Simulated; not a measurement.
**EuIr₂B₂: geometry relaxation (part 1 of 3)**

EuIr₂B₂ (Fddd, 10 atoms in the cell), computed with DFT PBEsol, scalar-relativistic, plane waves, PAW, spin-polarised.

The structure derives from an entry of the Crystallography Open Database. Figures and captions count atoms from 1; the log counts them from 0 in places.

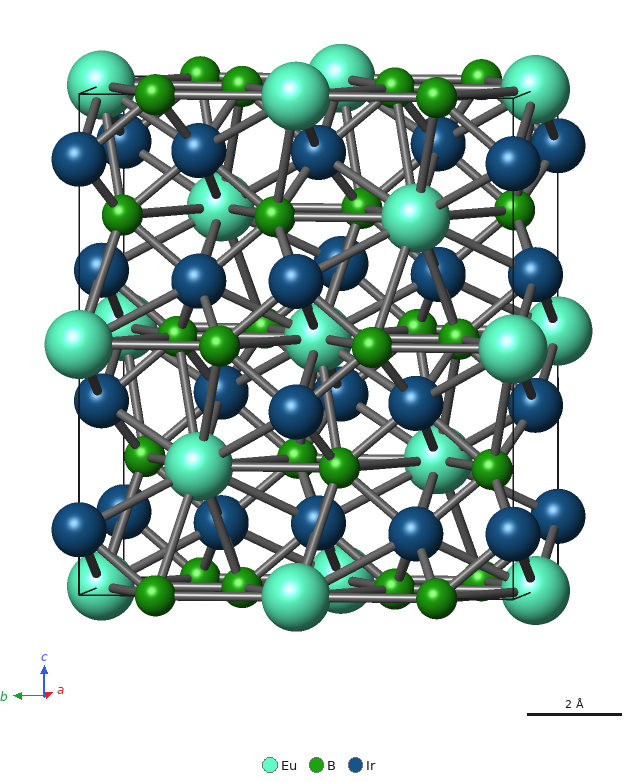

Figure 1. The structure as given in the input (ball-and-stick view of the cell 4 times as large as that of the calculation, set on its symmetry axes, seen at an oblique angle). An atom can appear more than once, as a periodic image.

**Input**
```yaml
crystal:
  lattice:
    - [0.0, 4.6870198, 5.35372742]
    - [3.01698995, 0.0, 5.35372742]
    - [3.01698995, 4.6870198, 0.0]
  atoms:
    - { symbol: Eu, position: [0.5, 0.5, 0.5], spin: 7.3 }
    - { symbol: Eu, position: [0.75, 0.75, 0.75], spin: 7.3 }
    - { symbol: B, position: [0.824, 0.176, 0.824] }
    - { symbol: B, position: [0.176, 0.824, 0.176] }
    - { symbol: B, position: [0.426, 0.074, 0.426] }
    - { symbol: B, position: [0.074, 0.426, 0.074] }
    - { symbol: Ir, position: [0.86975, 0.86975, 0.13025] }
    - { symbol: Ir, position: [0.13025, 0.13025, 0.86975] }
    - { symbol: Ir, position: [0.38025, 0.38025, 0.11975] }
    - { symbol: Ir, position: [0.11975, 0.11975, 0.38025] }
basis:
  ecutwfc: 420
kpoints:
  mp_grid: { grid: [8, 8, 8] }
hamiltonian:
  xc: pbesol
scf:
  occupations: { method: gaussian, width: 0.05 }
  lower_state_search: "off"
output:
  forces: true
  stress: true
  eigenvalues: true
  populations: true
  hubbard: { sites: [{ species: Eu, l: f }] }
  write_density: true
  write_potential: true
  elf: true
  volumetric_format: npy
magnetization:
  spin_polarized: true
relax:
  adjacent_minimum: "off"
  f_tol: 0.005
  max_steps: 80
  cell: { stress_tol: 0.05 }
```

Run as:
```bash
dft run input.yaml --threads 8 --pin off --max-ram 14336MiB --backend cpu --events-out ev --progress --plain --runs-dir out
```

**The program's output**
```
Eu: projections on atomic orbitals take those of the free atom [Kr 4d10] 4f7 5s2 5p6 5d0 6s2, of charge +0.00 (hamiltonian.pseudopotentials.projection_atoms); the dataset's partial waves leave at most 1.0e-3 of an orbital's norm unspanned inside its sphere
Engine: dft, aarch64-unknown-linux-gnu
Pseudopotentials: kind: paw
Pseudopotential: Eu, paw, valence charge 17, recommended cutoff 420 eV (normal), Eu.paw
Pseudopotential: B, paw, valence charge 3, recommended cutoff 420 eV (normal), B.paw
Pseudopotential: Ir, paw, valence charge 17, recommended cutoff 420 eV (normal), Ir.paw
Functional definition: PBEsol
  exchange = pbesol_x
  correlation = pbesol_c
Crystal: 10 atoms, lattice volume = 151.411 Å³
Basis set: ecut = 420 eV, 2961 PW (Γ), exchange–correlation on 96×90×80 points (8 copies of the dense FFT grid, shifted against one another)
Bands: 78, of which v1, the nominal top of the filled ones, is band 57 counted from 1 (56 counted from 0)
Symmetry: 8 space group operations
Space group: Fddd (ITA 70), of the structure as read, at distance tolerance 5.3e-5 Å
Magnetic group: BNS 70.527 (UNI 625), of the structure as read, at distance tolerance 5.3e-5 Å
k-points: 95 of 512
Non-local potential: Eu, projectors of the file, l = 0: 3, l = 1: 2, l = 2: 2, l = 3: 3
Non-local potential: B, projectors of the file, l = 0: 2, l = 1: 2, l = 2: 1
Non-local potential: Ir, projectors of the file, l = 0: 3, l = 1: 2, l = 2: 2, l = 3: 1
PAW form: soft (Blöchl's): semilocal exchange-correlation on the pseudo side does not see the compensation charge
PAW frozen core: Eu, regenerated for the run's functional, and the local potential with it (the file was generated under x = pbe(κ = 0.804, μ = 0.2195149727645171), c = pbe(β = 0.06672455060314922))
PAW frozen core: B, regenerated for the run's functional, and the local potential with it (the file was generated under x = pbe(κ = 0.804, μ = 0.2195149727645171), c = pbe(β = 0.06672455060314922))
PAW frozen core: Ir, regenerated for the run's functional, and the local potential with it (the file was generated under x = pbe(κ = 0.804, μ = 0.2195149727645171), c = pbe(β = 0.06672455060314922))
PAW one-centre angular grid: Eu, 590 points (default); XC on 64 Gauss nodes
PAW one-centre angular grid: B, 110 points (default); XC on 64 Gauss nodes
PAW one-centre angular grid: Ir, 590 points (default); XC on 64 Gauss nodes
Initial density: superposition of atomic densities (chi_scale 0.1, normalization cell)
Starting moments: Σ|m| = 14.6 μB on 2 of 10 sites
Initial wavefunctions: pseudopotential atomic-orbital guess
Functional: x = pbesol(κ = 0.804, μ = 0.12345679012345678), c = pbesol(β = 0.046)
SCF iter   1: F=—  HF=-65139.654790 eV  |F-HF|=—  |Δ(HF+E_count)|=         —  Δρ=2.16e-1 (↑2.16e-1 ↓1.73e-1)  dr2=8.31e0  dr2_m=5.11e1  M=14.112 μB ∫|m|=14.565 μB  β_m=1.00  ethr=3.10e-3  ⟨swp⟩=6.1  Hψ=50741  notcnv=0  defer=32
preconditioner: auto → Kerker (q_TF=auto, 2.602 Å⁻¹)  [metal: Δε(μ)=0.002 eV  Ē_g=8.988 eV  σ=0.050 eV  W_gap=0.02  n_scr=44 (ndim 8)  ℏωp=26.7 eV  f_vac=0.000  D(μ)=2.36/eV (n_scr^D=12)]
spin=Collinear: Kerker preconditioning applied to the charge; magnetization (m = ρ↑ − ρ↓) channel mixes plain (no charge-response kernel on spin).
SCF iter   2: F=—  HF=-65127.516492 eV  |F-HF|=—  |Δ(HF+E_count)|=    1.21e1  Δρ=4.20e-2 (↑4.20e-2 ↓2.39e-2)  dr2=8.79e0  dr2_m=2.46e-1  M=12.827 μB ∫|m|=13.031 μB  β_m=0.30  ethr=3.10e-3  ⟨swp⟩=3.0  Hψ=32722  notcnv=0  defer=1504
SCF iter   3: F=—  HF=-65135.006674 eV  |F-HF|=—  |Δ(HF+E_count)|=    7.49e0  Δρ=6.04e-2 (↑6.04e-2 ↓1.74e-2)  dr2=4.33e0  dr2_m=1.52e0  M=14.007 μB ∫|m|=14.309 μB  β_m=1.00  ethr=3.10e-3  ⟨swp⟩=3.0  Hψ=30212  notcnv=0  defer=1486
SCF iter   4: F=—  HF=-65138.136825 eV  |F-HF|=—  |Δ(HF+E_count)|=    3.13e0  Δρ=1.14e-2 (↑1.14e-2 ↓7.80e-3)  dr2=5.65e-1  dr2_m=2.72e-2  M=13.670 μB ∫|m|=13.869 μB  β_m=1.00  ethr=3.10e-3  ⟨swp⟩=2.8  Hψ=28797  notcnv=0  defer=1484
SCF iter   5: F=—  HF=-65140.475390 eV  |F-HF|=—  |Δ(HF+E_count)|=    2.34e0  Δρ=1.98e-2 (↑1.98e-2 ↓3.25e-3)  dr2=5.85e-1  dr2_m=1.63e-1  M=13.440 μB ∫|m|=13.588 μB  β_m=0.30  ethr=4.96e-4  ⟨swp⟩=3.9  Hψ=27282  notcnv=0  defer=1488
SCF iter   6: F=—  HF=-65141.491164 eV  |F-HF|=—  |Δ(HF+E_count)|=    1.02e0  Δρ=6.96e-3 (↑6.96e-3 ↓2.49e-3)  dr2=1.01e-1  dr2_m=1.46e-2  M=13.690 μB ∫|m|=13.922 μB  β_m=1.00  ethr=4.96e-4  ⟨swp⟩=2.5  Hψ=23746  notcnv=0  defer=1469
SCF iter   7: F=—  HF=-65142.031491 eV  |F-HF|=—  |Δ(HF+E_count)|=   5.40e-1  Δρ=8.47e-3 (↑8.47e-3 ↓1.04e-3)  dr2=8.94e-2  dr2_m=2.96e-2  M=13.594 μB ∫|m|=13.767 μB  β_m=0.30  ethr=8.84e-5  ⟨swp⟩=3.2  Hψ=27083  notcnv=0  defer=1474
SCF iter   8: F=—  HF=-65142.274536 eV  |F-HF|=—  |Δ(HF+E_count)|=   2.43e-1  Δρ=2.35e-3 (↑2.35e-3 ↓6.59e-4)  dr2=7.38e-3  dr2_m=2.36e-3  M=13.646 μB ∫|m|=13.835 μB  β_m=1.00  ethr=7.84e-5  ⟨swp⟩=2.5  Hψ=19843  notcnv=0  defer=1473
SCF iter   9: F=—  HF=-65142.409079 eV  |F-HF|=—  |Δ(HF+E_count)|=   1.35e-1  Δρ=1.41e-3 (↑1.41e-3 ↓5.09e-4)  dr2=5.21e-3  dr2_m=3.62e-4  M=13.649 μB ∫|m|=13.840 μB  β_m=0.30  ethr=6.48e-6  ⟨swp⟩=2.6  Hψ=23128  notcnv=0  defer=1471
SCF iter  10: F=—  HF=-65142.463076 eV  |F-HF|=—  |Δ(HF+E_count)|=   5.40e-2  Δρ=9.59e-4 (↑9.59e-4 ↓3.42e-4)  dr2=6.57e-4  dr2_m=5.36e-4  M=13.665 μB ∫|m|=13.868 μB  β_m=1.00  ethr=4.57e-6  ⟨swp⟩=2.0  Hψ=21135  notcnv=0  defer=1471
SCF iter  11: F=—  HF=-65142.489553 eV  |F-HF|=—  |Δ(HF+E_count)|=   2.65e-2  Δρ=3.42e-4 (↑3.42e-4 ↓1.94e-4)  dr2=3.23e-4  dr2_m=2.57e-5  M=13.664 μB ∫|m|=13.867 μB  β_m=1.00  ethr=5.77e-7  ⟨swp⟩=2.2  Hψ=23890  notcnv=0  defer=1472
SCF iter  12: F=—  HF=-65142.504555 eV  |F-HF|=—  |Δ(HF+E_count)|=   1.50e-2  Δρ=1.38e-4 (↑1.05e-4 ↓1.38e-4)  dr2=5.51e-5  dr2_m=8.40e-6  M=13.663 μB ∫|m|=13.864 μB  β_m=0.30  ethr=2.83e-7  ⟨swp⟩=2.2  Hψ=23486  notcnv=0  defer=1471
Mixer restart at iter 12: flushing history
spin-set hold released at iteration 12 (site moments contracting): the magnetisation degrees of freedom join the quasi-Newton model from the next iteration; the mixer history was flushed
SCF iter  13: F=—  HF=-65142.511848 eV  |F-HF|=—  |Δ(HF+E_count)|=   7.29e-3  Δρ=1.79e-4 (↑1.79e-4 ↓1.71e-4)  dr2=1.51e-4  dr2_m=9.16e-6  M=13.664 μB ∫|m|=13.866 μB  β_m=0.65  ethr=4.83e-8  ⟨swp⟩=2.2  Hψ=23156  notcnv=0  defer=1471
SCF iter  14: F=—  HF=-65142.519980 eV  |F-HF|=—  |Δ(HF+E_count)|=   8.13e-3  Δρ=3.12e-3 (↑3.12e-3 ↓1.50e-4)  dr2=1.42e-2  dr2_m=3.54e-3  M=13.641 μB ∫|m|=13.826 μB  β_m=0.38  ethr=4.83e-8  ⟨swp⟩=3.3  Hψ=31887  notcnv=0  defer=1472  recentre
SCF iter  15: F=—  HF=-65142.518503 eV  |F-HF|=—  |Δ(HF+E_count)|=   1.48e-3  Δρ=3.03e-4 (↑3.03e-4 ↓1.27e-4)  dr2=4.70e-5  dr2_m=6.32e-5  M=13.661 μB ∫|m|=13.860 μB  β_m=0.69  ethr=4.83e-8  ⟨swp⟩=2.7  Hψ=27229  notcnv=0  defer=1471
SCF iter  16: F=—  HF=-65142.518966 eV  |F-HF|=—  |Δ(HF+E_count)|=   4.63e-4  Δρ=4.23e-4 (↑4.23e-4 ↓3.98e-5)  dr2=2.30e-4  dr2_m=7.23e-5  M=13.660 μB ∫|m|=13.858 μB  β_m=0.85  ethr=4.12e-8  ⟨swp⟩=2.0  Hψ=20443  notcnv=0  defer=1471
SCF iter  17: F=—  HF=-65142.518964 eV  |F-HF|=—  |Δ(HF+E_count)|=   1.87e-6  Δρ=6.61e-5 (↑6.61e-5 ↓5.06e-6)  dr2=7.46e-6  dr2_m=1.50e-6  M=13.662 μB ∫|m|=13.861 μB  β_m=0.59  ethr=4.12e-8  ⟨swp⟩=2.0  Hψ=15500  notcnv=0  defer=1471
iter 18 did not close the SCF: its close was put off until two iterations running show no level that it waits for move by more than its bar (scf_convergence_deferred on its scf_iter line)
SCF iter  18: F=-65142.518964 eV  HF=-65142.518964 eV  |F-HF|=2.23e-9  |Δ(HF+E_count)|=   3.64e-7  Δρ=2.04e-6 (↑1.67e-6 ↓2.04e-6)  dr2=1.24e-8  dr2_m=3.59e-9  M=13.662 μB ∫|m|=13.862 μB  β_m=0.80  ethr=8.77e-11  ⟨swp⟩=16.8  Hψ=123392  notcnv=0
iter 19 did not close the SCF: its close was put off until two iterations running show no level that it waits for move by more than its bar (scf_convergence_deferred on its scf_iter line)
SCF iter  19: F=-65142.518963 eV  HF=-65142.518964 eV  |F-HF|=1.68e-8  |Δ(HF+E_count)|=   1.22e-8  Δρ=3.28e-6 (↑3.28e-6 ↓6.58e-7)  dr2=1.85e-8  dr2_m=3.02e-9  M=13.662 μB ∫|m|=13.862 μB  β_m=0.84  ethr=1.09e-11  ⟨swp⟩=6.4  Hψ=83065  notcnv=0
SCF iter  20: F=-65142.518964 eV  HF=-65142.518964 eV  |F-HF|=3.93e-10  |Δ(HF+E_count)|=   1.32e-9  Δρ=3.29e-7 (↑3.29e-7 ↓2.74e-7)  dr2=6.28e-10  dr2_m=1.46e-11  M=13.662 μB ∫|m|=13.862 μB  ethr=1.09e-11  ⟨swp⟩=6.5  Hψ=78399  notcnv=0
SCF 1 converged in 20 iterations: F = -65142.518964 eV  dr2 = 6.28e-10
  greatest PAW one-centre occupation: 1.000 electrons in one spin orbital (limit 2), on the Eu atom at site 1 (counted from 0), in its partial waves of l = 0
relax step   1: F+E_penalty+E_count = -65142.51896351 eV  Δ(F+E_penalty+E_count) = +0.000e0 eV  max|allowed force component| = 9.049e-2 eV/Å  Δτ_max = 0.0000 Å  P = -4.891 GPa  Ω = 151.411 Å³  (20 SCF iters, dr2 threshold 1.00e-7 eV, accepted)
Crystal: 10 atoms, lattice volume = 144.774 Å³
Basis set: ecut = 420 eV, 2823 PW (Γ), exchange–correlation on 96×90×80 points (8 copies of the dense FFT grid, shifted against one another)
Initial density: handed on by an earlier stage of this run
Starting moments: Σ|m| = 14.6 μB on 2 of 10 sites; this step starts from the density that it was given
Initial wavefunctions: those handed on with the density
iter 1 solved again at ethr=1.32e-4 eV; its pass at ethr=3.10e-3 eV (dr2=1.51e-1 eV) is discarded
SCF iter   1: F=—  HF=-65142.552053 eV  |F-HF|=—  |Δ(HF+E_count)|=         —  Δρ=6.44e-3 (↑6.44e-3 ↓6.31e-3)  dr2=1.55e-1  dr2_m=1.76e-2  M=13.587 μB ∫|m|=13.766 μB  β_m=0.30  ethr=1.32e-4  ⟨swp⟩=2.4  Hψ=68541  notcnv=0
preconditioner: auto → Kerker (q_TF=auto, 2.622 Å⁻¹)  [metal: Δε(μ)=0.002 eV  Ē_g=9.614 eV  σ=0.050 eV  W_gap=0.02  n_scr=44 (ndim 8)  ℏωp=27.3 eV  f_vac=0.000  D(μ)=4.63/eV (n_scr^D=36)]
spin=Collinear: Kerker preconditioning applied to the charge; magnetization (m = ρ↑ − ρ↓) channel mixes plain (no charge-response kernel on spin).
SCF iter   2: F=—  HF=-65142.555082 eV  |F-HF|=—  |Δ(HF+E_count)|=   3.03e-3  Δρ=1.18e-2 (↑1.18e-2 ↓4.46e-3)  dr2=1.38e-1  dr2_m=7.71e-2  M=13.698 μB ∫|m|=13.944 μB  β_m=0.25  ethr=1.32e-4  ⟨swp⟩=2.8  Hψ=24644  notcnv=0
SCF iter   3: F=—  HF=-65142.545587 eV  |F-HF|=—  |Δ(HF+E_count)|=   9.49e-3  Δρ=3.97e-3 (↑3.06e-3 ↓3.97e-3)  dr2=2.40e-2  dr2_m=1.13e-2  M=13.632 μB ∫|m|=13.826 μB  β_m=0.25  ethr=1.21e-4  ⟨swp⟩=2.1  Hψ=20006  notcnv=0  defer=84
SCF iter   4: F=—  HF=-65142.548888 eV  |F-HF|=—  |Δ(HF+E_count)|=   3.30e-3  Δρ=2.06e-3 (↑1.79e-3 ↓2.06e-3)  dr2=4.25e-3  dr2_m=3.98e-3  M=13.639 μB ∫|m|=13.835 μB  β_m=0.49  ethr=2.11e-5  ⟨swp⟩=2.4  Hψ=21400  notcnv=0  defer=84
SCF iter   5: F=—  HF=-65142.550751 eV  |F-HF|=—  |Δ(HF+E_count)|=   1.86e-3  Δρ=6.63e-4 (↑6.63e-4 ↓2.12e-4)  dr2=5.46e-4  dr2_m=1.92e-4  M=13.642 μB ∫|m|=13.839 μB  β_m=0.74  ethr=3.73e-6  ⟨swp⟩=2.0  Hψ=20765  notcnv=0  defer=84
SCF iter   6: F=—  HF=-65142.551011 eV  |F-HF|=—  |Δ(HF+E_count)|=   2.60e-4  Δρ=4.34e-4 (↑4.34e-4 ↓6.61e-5)  dr2=2.94e-4  dr2_m=5.73e-5  M=13.641 μB ∫|m|=13.838 μB  β_m=0.87  ethr=4.79e-7  ⟨swp⟩=1.0  Hψ=14199  notcnv=0  defer=84
SCF iter   7: F=—  HF=-65142.550988 eV  |F-HF|=—  |Δ(HF+E_count)|=   2.34e-5  Δρ=1.38e-4 (↑1.38e-4 ↓2.07e-5)  dr2=2.66e-5  dr2_m=6.79e-6  M=13.637 μB ∫|m|=13.831 μB  β_m=0.94  ethr=2.58e-7  ⟨swp⟩=1.5  Hψ=15465  notcnv=0  defer=84
SCF iter   8: F=—  HF=-65142.550988 eV  |F-HF|=—  |Δ(HF+E_count)|=   6.15e-7  Δρ=1.26e-4 (↑1.26e-4 ↓1.08e-5)  dr2=2.49e-5  dr2_m=5.01e-6  M=13.637 μB ∫|m|=13.831 μB  β_m=0.92  ethr=2.33e-8  ⟨swp⟩=1.3  Hψ=14330  notcnv=0  defer=84
iter 9 did not close the SCF: its close was put off until two iterations running show no level that it waits for move by more than its bar (scf_convergence_deferred on its scf_iter line)
SCF iter   9: F=-65142.550986 eV  HF=-65142.550986 eV  |F-HF|=1.16e-7  |Δ(HF+E_count)|=   1.80e-6  Δρ=1.24e-5 (↑1.24e-5 ↓2.01e-6)  dr2=1.93e-7  dr2_m=5.23e-8  M=13.638 μB ∫|m|=13.833 μB  β_m=0.94  ethr=8.77e-10  ⟨swp⟩=11.7  Hψ=113696  notcnv=0
SCF iter  10: F=-65142.550986 eV  HF=-65142.550986 eV  |F-HF|=1.32e-7  |Δ(HF+E_count)|=   2.91e-9  Δρ=1.01e-5 (↑1.01e-5 ↓9.75e-7)  dr2=1.43e-7  dr2_m=3.30e-8  M=13.638 μB ∫|m|=13.833 μB  ethr=1.69e-10  ⟨swp⟩=7.1  Hψ=84238  notcnv=0
SCF 2 converged in 10 iterations: F = -65142.550986 eV  dr2 = 1.43e-7
[... from here on the iterations of each SCF are left out, up to the last one ...]
relax step   2: F+E_penalty+E_count = -65142.55098621 eV  Δ(F+E_penalty+E_count) = -3.202e-2 eV  max|allowed force component| = 2.643e-1 eV/Å  Δτ_max = 0.0361 Å  P = +3.356 GPa  Ω = 144.774 Å³  energy of the carried Pulay correction = +4.857e-3 eV  (10 SCF iters, dr2 threshold 1.00e-6 eV, accepted)
Crystal: 10 atoms, lattice volume = 147.505 Å³
Basis set: ecut = 420 eV, 2901 PW (Γ), exchange–correlation on 96×90×80 points (8 copies of the dense FFT grid, shifted against one another)
preconditioner: auto → Kerker (q_TF=auto, 2.614 Å⁻¹)  [metal: Δε(μ)=0.004 eV  Ē_g=9.524 eV  σ=0.050 eV  W_gap=0.05  n_scr=44 (ndim 8)  ℏωp=27.0 eV  f_vac=0.000  D(μ)=2.85/eV (n_scr^D=16)]
spin=Collinear: Kerker preconditioning applied to the charge; magnetization (m = ρ↑ − ρ↓) channel mixes plain (no charge-response kernel on spin).
SCF 3 converged in 11 iterations: F = -65142.590255 eV  dr2 = 8.37e-10
relax step   3: F+E_penalty+E_count = -65142.59025531 eV  Δ(F+E_penalty+E_count) = -3.927e-2 eV  max|allowed force component| = 8.537e-2 eV/Å  Δτ_max = 0.0186 Å  P = -0.277 GPa  Ω = 147.505 Å³  energy of the carried Pulay correction = +2.833e-3 eV  (11 SCF iters, dr2 threshold 1.00e-6 eV, accepted)
```

Cost: the PBEsol cell relaxation behind this (10 atoms in its input) took 4.1 min of wall time on 8 threads of Arm Neoverse V1, with a peak memory of 1.9 GiB. The host was shared with other jobs. The program was a development build.
